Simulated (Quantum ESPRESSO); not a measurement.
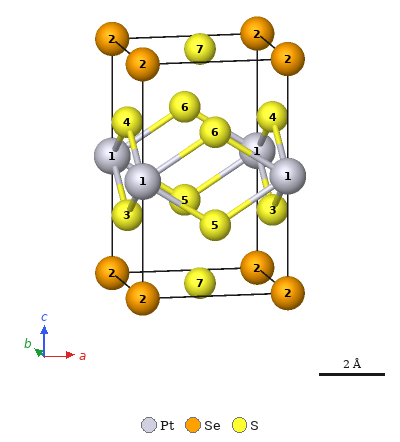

Fig. 1: The structure as given in the input (ball-and-stick view of the cell of the calculation, seen slightly off an axis; atoms are numbered from 1 in the order of the input). An atom can appear more than once, as a periodic image.

**Run report: PtSeS5, projected density-of-states run (part 1 of 2)**

- system: PtSeS5 (7 atoms in the cell)
- method: Kohn-Sham DFT of a periodic cell, PBEsol with D2, PseudoDojo 0.5 SR PBE standard, no spin polarisation (Quantum ESPRESSO 7.5)

The structure was made by swapping elements on the sites of another compound; it need not be a known phase.

The input:
```
&CONTROL
  calculation = 'scf'
  prefix = 'pwscf'
  outdir = './tmp'
  pseudo_dir = './pseudo'
  tprnfor = .true.
  tstress = .true.
  disk_io = 'low'
/
&SYSTEM
  ibrav = 0
  A = 4.6146496
  nat = 7
  ntyp = 3
  ecutwfc = 90
  nbnd = 43
  input_dft = 'pbesol'
  occupations = 'smearing'
  smearing = 'gaussian'
  degauss = 0.01469973
  vdw_corr = 'grimme-d2'
/
&ELECTRONS
  conv_thr = 1.4d-09
  electron_maxstep = 120
  mixing_beta = 0.5
/
ATOMIC_SPECIES
Pt   195.0840 Pt.upf
Se    78.9710 Se.upf
S     32.0600 S.upf
CELL_PARAMETERS alat
   1.0000000000    0.0000000000    0.0000000000
   0.0000000000    1.0000000000    0.0000000000
   0.0000000000    0.0000000000    1.6048346509
ATOMIC_POSITIONS alat
Pt     0.0000000000    0.0000000000    0.8024173255
Se     0.0000000000    0.0000000000    0.0000000000
S      0.0000000000    0.5000000000    0.4837483901
S      0.0000000000    0.5000000000    1.1210862608
S      0.5000000000    0.0000000000    0.4837483901
S      0.5000000000    0.0000000000    1.1210862608
S      0.5000000000    0.5000000000    0.0000000000
K_POINTS automatic
5 5 3 0 0 0
```

File nscf.in:
```
&CONTROL
  calculation = 'nscf'
  prefix = 'pwscf'
  outdir = './tmp'
  pseudo_dir = './pseudo'
  disk_io = 'low'
/
&SYSTEM
  ibrav = 0
  A = 4.6146496
  nat = 7
  ntyp = 3
  ecutwfc = 90
  nbnd = 43
  input_dft = 'pbesol'
  occupations = 'tetrahedra_opt'
  vdw_corr = 'grimme-d2'
/
&ELECTRONS
  conv_thr = 1d-08
  electron_maxstep = 120
  mixing_beta = 0.5
/
ATOMIC_SPECIES
Pt   195.0840 Pt.upf
Se    78.9710 Se.upf
S     32.0600 S.upf
CELL_PARAMETERS alat
   1.0000000000    0.0000000000    0.0000000000
   0.0000000000    1.0000000000    0.0000000000
   0.0000000000    0.0000000000    1.6048346509
ATOMIC_POSITIONS alat
Pt     0.0000000000    0.0000000000    0.8024173255
Se     0.0000000000    0.0000000000    0.0000000000
S      0.0000000000    0.5000000000    0.4837483901
S      0.0000000000    0.5000000000    1.1210862608
S      0.5000000000    0.0000000000    0.4837483901
S      0.5000000000    0.0000000000    1.1210862608
S      0.5000000000    0.5000000000    0.0000000000
K_POINTS automatic
8 8 5 0 0 0
```

File projwfc.in:
```
&PROJWFC
  prefix = 'pwscf'
  outdir = './tmp'
  filpdos = 'p'
  Emin = -9
  Emax = 16
  DeltaE = 0.05
/
```

Run on 1 thread of Intel Xeon @ 2.50GHz (Skylake/Cascade Lake), 16 GiB of memory available, shared host.

Launch command:
```bash
OMP_NUM_THREADS=1 pw.x -in pw.in > pw.out
OMP_NUM_THREADS=1 pw.x -in nscf.in > nscf.out
OMP_NUM_THREADS=1 projwfc.x -in projwfc.in > projwfc.out
```

What the program printed:
```
This program is part of the open-source Quantum ESPRESSO suite
     for quantum simulation of materials; please cite
         "P. Giannozzi et al., J. Phys.:Condens. Matter 21 395502 (2009);
         "P. Giannozzi et al., J. Phys.:Condens. Matter 29 465901 (2017);
         "P. Giannozzi et al., J. Chem. Phys. 152 154105 (2020);
          URL
     in publications or presentations arising from this work. More details at

     IMPORTANT: XC functional enforced from input :
     Exchange-correlation= PBESOL
                           (   1   4  10   8   0   0   0)
     Any further DFT definition will be discarded
     Please, verify this is what you really want

     Message from routine setup:
     using ibrav=0 with symmetry is DISCOURAGED, use correct ibrav instead

     G-vector sticks info
     --------------------
     sticks:   dense  smooth     PW     G-vecs:    dense   smooth      PW
     Sum        2185    2185    593               122901   122901   17565

     Using Slab Decomposition

     bravais-lattice index     =            0
     lattice parameter (alat)  =       8.7204  a.u.
     unit-cell volume          =    1064.2486 (a.u.)^3
     number of atoms/cell      =            7
     number of atomic types    =            3
     number of electrons       =        64.00
     number of Kohn-Sham states=           43
     kinetic-energy cutoff     =      90.0000  Ry
     charge density cutoff     =     360.0000  Ry
     scf convergence threshold =      1.4E-09
     mixing beta               =       0.5000
     number of iterations used =            8  plain     mixing
     Exchange-correlation= PBESOL
                           (   1   4  10   8   0   0   0)

     celldm(1)=   8.720424  celldm(2)=   0.000000  celldm(3)=   0.000000
     celldm(4)=   0.000000  celldm(5)=   0.000000  celldm(6)=   0.000000

     crystal axes: (cart. coord. in units of alat)
               a(1) = (   1.000000   0.000000   0.000000 )
               a(2) = (   0.000000   1.000000   0.000000 )
               a(3) = (   0.000000   0.000000   1.604835 )

     reciprocal axes: (cart. coord. in units 2 pi/alat)
               b(1) = (  1.000000  0.000000  0.000000 )
               b(2) = (  0.000000  1.000000  0.000000 )
               b(3) = (  0.000000  0.000000  0.623117 )

     PseudoPot. # 1 for Pt read from file:
     Pt.upf
     Pseudo is Norm-conserving + core correction, Zval = 18.0
     Generated using ONCVPSP code by D. R. Hamann
     Using radial grid of 1374 points,  8 beta functions with:
                l(1) =   0
                l(2) =   0
                l(3) =   1
                l(4) =   1
                l(5) =   2
                l(6) =   2
                l(7) =   3
                l(8) =   3

     PseudoPot. # 2 for Se read from file:
     Se.upf
     Pseudo is Norm-conserving + core correction, Zval = 16.0
     Generated using ONCVPSP code by D. R. Hamann
     Using radial grid of 1214 points,  6 beta functions with:
                l(1) =   0
                l(2) =   0
                l(3) =   1
                l(4) =   1
                l(5) =   2
                l(6) =   2

     PseudoPot. # 3 for S  read from file:
     S.upf
     Pseudo is Norm-conserving + core correction, Zval =  6.0
     Generated using ONCVPSP code by D. R. Hamann
     Using radial grid of 1148 points,  6 beta functions with:
                l(1) =   0
                l(2) =   0
                l(3) =   1
                l(4) =   1
                l(5) =   2
                l(6) =   2

     atomic species   valence    mass     pseudopotential
     Pt               18.00   195.08400     Pt( 1.00)
     Se               16.00    78.97100     Se( 1.00)
     S                 6.00    32.06000     S ( 1.00)

     16 Sym. Ops., with inversion, found

   Cartesian axes

     site n.     atom                  positions (alat units)
         1        Pt     tau(   1) = (   0.0000000   0.0000000   0.8024173  )
         2        Se     tau(   2) = (   0.0000000   0.0000000   0.0000000  )
         3        S      tau(   3) = (   0.0000000   0.5000000   0.4837484  )
         4        S      tau(   4) = (   0.0000000   0.5000000   1.1210863  )
         5        S      tau(   5) = (   0.5000000   0.0000000   0.4837484  )
         6        S      tau(   6) = (   0.5000000   0.0000000   1.1210863  )
         7        S      tau(   7) = (   0.5000000   0.5000000   0.0000000  )

     -------------------------------------------------
     Parameters for Dispersion (Grimme-D2) Correction:
     -------------------------------------------------
       atom      VdW radius       C_6

        Pt         3.349       2818.308
        Se         3.347        438.498
        S          3.180        193.230

     number of k points=    12  Gaussian smearing, width (Ry)=  0.0147
                       cart. coord. in units 2pi/alat
        k(    1) = (   0.0000000   0.0000000   0.0000000), wk =   0.0266667
        k(    2) = (   0.0000000   0.0000000   0.2077057), wk =   0.0533333
        k(    3) = (   0.0000000   0.2000000   0.0000000), wk =   0.1066667
        k(    4) = (   0.0000000   0.2000000   0.2077057), wk =   0.2133333
        k(    5) = (   0.0000000   0.4000000   0.0000000), wk =   0.1066667
        k(    6) = (   0.0000000   0.4000000   0.2077057), wk =   0.2133333
        k(    7) = (   0.2000000   0.2000000   0.0000000), wk =   0.1066667
        k(    8) = (   0.2000000   0.2000000   0.2077057), wk =   0.2133333
        k(    9) = (   0.2000000   0.4000000   0.0000000), wk =   0.2133333
        k(   10) = (   0.2000000   0.4000000   0.2077057), wk =   0.4266667
        k(   11) = (   0.4000000   0.4000000   0.0000000), wk =   0.1066667
        k(   12) = (   0.4000000   0.4000000   0.2077057), wk =   0.2133333

     Dense  grid:   122901 G-vectors     FFT dimensions: (  54,  54,  90)

     Initial potential from superposition of free atoms

     starting charge      63.9996, renormalised to      64.0000
     Starting wfcs are   39 randomized atomic wfcs +    4 random wfcs

     Self-consistent Calculation

     iteration #  1     ecut=    90.00 Ry     beta= 0.50
     Davidson diagonalization with overlap
     ethr =  1.00E-02,  avg # of iterations =  7.7

     total energy              =    -611.03647601 Ry
     estimated scf accuracy    <       1.77610683 Ry

     iteration #  2     ecut=    90.00 Ry     beta= 0.50
     Davidson diagonalization with overlap
     ethr =  2.78E-03,  avg # of iterations =  2.9

     total energy              =    -611.20306525 Ry
     estimated scf accuracy    <      12.09825597 Ry

     iteration #  3     ecut=    90.00 Ry     beta= 0.50
     Davidson diagonalization with overlap
     ethr =  2.78E-03,  avg # of iterations =  2.0

     total energy              =    -611.94156524 Ry
     estimated scf accuracy    <       3.63543514 Ry

     iteration #  4     ecut=    90.00 Ry     beta= 0.50
     Davidson diagonalization with overlap
     ethr =  2.78E-03,  avg # of iterations =  1.0

     total energy              =    -612.12551047 Ry
     estimated scf accuracy    <       0.42068840 Ry

     iteration #  5     ecut=    90.00 Ry     beta= 0.50
     Davidson diagonalization with overlap
     ethr =  6.57E-04,  avg # of iterations =  1.3

     total energy              =    -612.14581269 Ry
     estimated scf accuracy    <       0.02771415 Ry

     iteration #  6     ecut=    90.00 Ry     beta= 0.50
     Davidson diagonalization with overlap
     ethr =  4.33E-05,  avg # of iterations =  7.0

     total energy              =    -612.15053339 Ry
     estimated scf accuracy    <       0.02094037 Ry

     iteration #  7     ecut=    90.00 Ry     beta= 0.50
     Davidson diagonalization with overlap
     ethr =  3.27E-05,  avg # of iterations =  1.0

     total energy              =    -612.15113995 Ry
     estimated scf accuracy    <       0.00649672 Ry

     iteration #  8     ecut=    90.00 Ry     beta= 0.50
     Davidson diagonalization with overlap
     ethr =  1.02E-05,  avg # of iterations =  1.7

     total energy              =    -612.15198936 Ry
     estimated scf accuracy    <       0.00034260 Ry

     iteration #  9     ecut=    90.00 Ry     beta= 0.50
     Davidson diagonalization with overlap
     ethr =  5.35E-07,  avg # of iterations =  5.7

     total energy              =    -612.15198386 Ry
     estimated scf accuracy    <       0.00008215 Ry

     iteration # 10     ecut=    90.00 Ry     beta= 0.50
     Davidson diagonalization with overlap
     ethr =  1.28E-07,  avg # of iterations =  2.0

     total energy              =    -612.15199939 Ry
     estimated scf accuracy    <       0.00003609 Ry

     iteration # 11     ecut=    90.00 Ry     beta= 0.50
     Davidson diagonalization with overlap
     ethr =  5.64E-08,  avg # of iterations =  1.0

     total energy              =    -612.15200285 Ry
     estimated scf accuracy    <       0.00000005 Ry

     iteration # 12     ecut=    90.00 Ry     beta= 0.50
     Davidson diagonalization with overlap
     ethr =  7.95E-11,  avg # of iterations =  5.7

     total energy              =    -612.15200304 Ry
     estimated scf accuracy    <       0.00000004 Ry

     iteration # 13     ecut=    90.00 Ry     beta= 0.50
     Davidson diagonalization with overlap
     ethr =  6.43E-11,  avg # of iterations =  2.0

     total energy              =    -612.15200305 Ry
     estimated scf accuracy    <       0.00000002 Ry

     iteration # 14     ecut=    90.00 Ry     beta= 0.50
     Davidson diagonalization with overlap
     ethr =  3.02E-11,  avg # of iterations =  1.0

     End of self-consistent calculation

          k = 0.0000 0.0000 0.0000 ( 15347 PWs)   bands (ev):

   -92.1831 -46.3314 -46.3314 -46.2812 -41.2425 -41.2410 -41.2007 -41.2007
   -41.1880  -7.5848  -6.0597  -5.6944  -5.4936  -4.6681  -4.5211   1.6933
     1.6933   2.0038   2.1386   2.1386   2.3107   3.5451   3.7412   4.2054
     4.4597   4.4597   5.3628   5.4803   5.4803   5.6391   5.6391   6.0936
     6.5345   7.3900   7.3900   7.4181   7.4181   7.4869   8.8198  12.3985
    13.0608  13.1319  13.5706

          k = 0.0000 0.0000 0.2077 ( 15382 PWs)   bands (ev):

   -92.1831 -46.3314 -46.3314 -46.2812 -41.2425 -41.2410 -41.2007 -41.2007
   -41.1880  -7.3731  -6.7635  -5.4775  -5.0995  -4.6645  -4.5483   1.2731
     1.5245   1.5245   2.4208   2.5551   2.5551   3.7414   3.7998   3.7998
     3.9517   4.8646   5.6318   5.7985   5.7985   5.9537   5.9537   6.0044
     6.3532   6.5504   6.7473   6.7473   8.0907   8.0907   9.4023  11.7642
    12.4746  12.4746  12.8519

          k = 0.0000 0.2000 0.0000 ( 15322 PWs)   bands (ev):

   -92.1831 -46.3315 -46.3314 -46.2812 -41.2425 -41.2410 -41.2007 -41.2007
   -41.1880  -7.4036  -5.9437  -5.6471  -5.6039  -4.8275  -4.7138   1.7251
     1.7661   2.0091   2.0215   2.3019   2.8676   3.5909   3.6394   3.8189
     4.2862   4.5442   4.6490   5.3763   5.5140   5.5357   5.9862   6.3133
     6.3989   6.6707   6.8099   7.0674   7.2491   8.1528   9.5831  12.8337
    13.0903  13.2585  13.8610

          k = 0.0000 0.2000 0.2077 ( 15349 PWs)   bands (ev):

   -92.1831 -46.3315 -46.3314 -46.2812 -41.2425 -41.2410 -41.2007 -41.2007
   -41.1880  -7.1983  -6.6136  -5.6116  -5.0790  -4.9131  -4.6476   1.4410
     1.6250   1.8535   2.0441   2.6641   2.8363   3.5764   3.6172   3.9267
     4.1454   4.3495   5.1675   5.4633   5.5722   5.7099   5.7850   6.1898
     6.5255   6.5543   6.6241   7.2828   7.5405   7.9112   9.5947  12.3427
    12.7189  13.1922  13.6104

          k = 0.0000 0.4000 0.0000 ( 15340 PWs)   bands (ev):

   -92.1831 -46.3317 -46.3314 -46.2812 -41.2425 -41.2410 -41.2007 -41.2007
   -41.1880  -6.9141  -6.1653  -5.6204  -5.4128  -5.1525  -5.0432   1.6685
     1.8963   1.9439   2.6602   2.7238   2.7946   3.2651   3.5866   3.8378
     4.0285   4.3573   4.4325   5.1699   5.1731   5.3611   5.6209   6.2098
     6.4794   6.4856   6.7631   7.0090   7.0376   7.8041  10.3302  13.4879
    14.2944  14.3190  14.3776

          k = 0.0000 0.4000 0.2077 ( 15348 PWs)   bands (ev):
```

The Quantum ESPRESSO run behind this (7 atoms in its input) took 10 min on one thread of Intel Xeon Platinum 8259CL (Skylake/Cascade Lake). The machine was shared with other jobs, which can slow a run.
